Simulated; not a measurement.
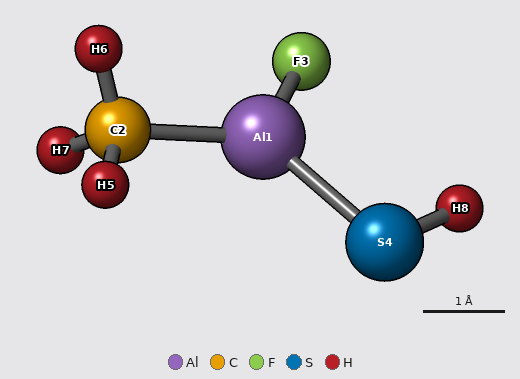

The structure (ball-and-stick view, seen at a tilt; atoms are numbered from 1 in the order of the input). Sticks mark near contacts. Bond lengths as drawn: Al–C 1.93 Å, Al–F 1.65 Å, Al–S 2.18 Å, C–H 1.09 Å and H–S 1.34 Å.

# Run report: CH₄AlFS, single-point calculation

System: CH₄AlFS.
Method: RKS PBE0-D4/def2-TZVPP.

The geometry comes from this level: PBE0-D4/def2-TZVP.

## Input file
```yaml
crystal:
  periodic: [false, false, false]
  atoms:
    - {symbol: Al, position_ang: [-1.243148, 0.236356, -0.325510]}
    - {symbol: C, position_ang: [-0.362987, -0.747323, -1.735953]}
    - {symbol: F, position_ang: [-2.191218, -0.540932, 0.781835]}
    - {symbol: S, position_ang: [-1.064916, 2.392296, -0.083875]}
    - {symbol: H, position_ang: [0.222443, -0.090660, -2.383318]}
    - {symbol: H, position_ang: [0.309141, -1.503946, -1.320997]}
    - {symbol: H, position_ang: [-1.093498, -1.274349, -2.356436]}
    - {symbol: H, position_ang: [-1.863955, 2.398397, 0.997697]}
basis:
  gaussian: {orbitals: def2-TZVPP}
hamiltonian: {xc: pbe0, dispersion: d4}
output: {orbitals: {seedname: orbitals}}
```

Hardware: 8 threads of Arm Neoverse V2, 23 GiB of memory available, shared host.

Command:
```bash
dft run in.yaml --threads 8 --pin off --events-out ev --progress --plain --max-ram 19148MiB
```

## The program's output
```
Functional definition: PBE0
  name "PBE0"
  cite "Adamo & Barone, J. Chem. Phys. 110, 6158 (1999) doi:10.1063/1.478522"
  cite "Perdew, Burke & Ernzerhof, Phys. Rev. Lett. 77, 3865 (1996) doi:10.1103/PhysRevLett.77.3865"
  parent pbe
  parameter a = 0.25
  parameter kappa = 0.804
  parameter beta = 0.06672455060314922
  exchange = (1 - a)*pbe_x(kappa = kappa, mu = beta*pi^2/3) + a*exact_x
  correlation = pbe_c(beta = beta)
1187 factors; their error is unknown
mean field evaluation 1: about -21238.8575 eV, gradient 6.2e1 eV
mean field evaluation 2: about -21233.9366 eV, gradient 8.0e1 eV
mean field evaluation 4: about -21246.5055 eV, gradient 3.5e0 eV
mean field evaluation 8: about -21246.5317 eV, gradient 4.3e-2 eV
mean field evaluation 16: about -21246.5571 eV, gradient 9.7e-6 eV
mean field -21246.55708901 eV, -780.7965715874 hartree, gradient 9.7e-6 eV, S^2 0.000000; 0 other end points of the search recorded, 0 dependent functions left out
reference -21246.55711951 eV, -780.7965727082 hartree; 24, 24 occupied and 178, 178 virtual orbitals, 1187 factors
Total energy: -21246.67920653 eV, -780.8010593236 hartree
```

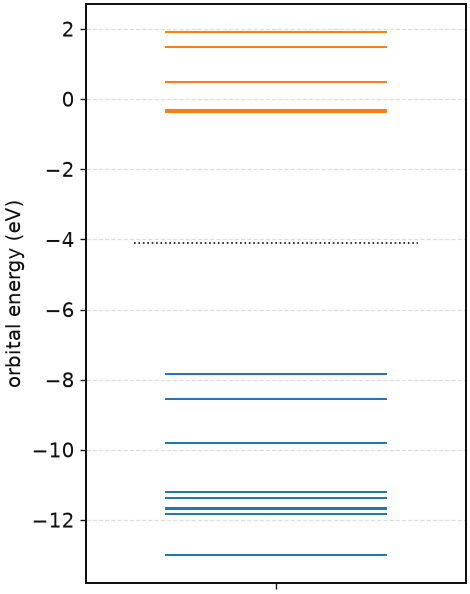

Orbital energies near the frontier; the dotted line parts filled from empty levels, and levels within 0.02 eV of each other stand side by side. Highest filled −7.84 eV, lowest empty −0.38 eV, 7.46 eV apart.

## Results in brief

- outcome: converged
- total energy: −21246.6792 eV
- mean-field energy: −21246.5571 eV
- dispersion energy: −0.1221 eV
- SCF solution under orbital rotations: stable
- HOMO: −7.84 eV
- LUMO: −0.38 eV
- wall time: 0.9 s (CPU time 6 s)
- peak memory: 0.66 GiB
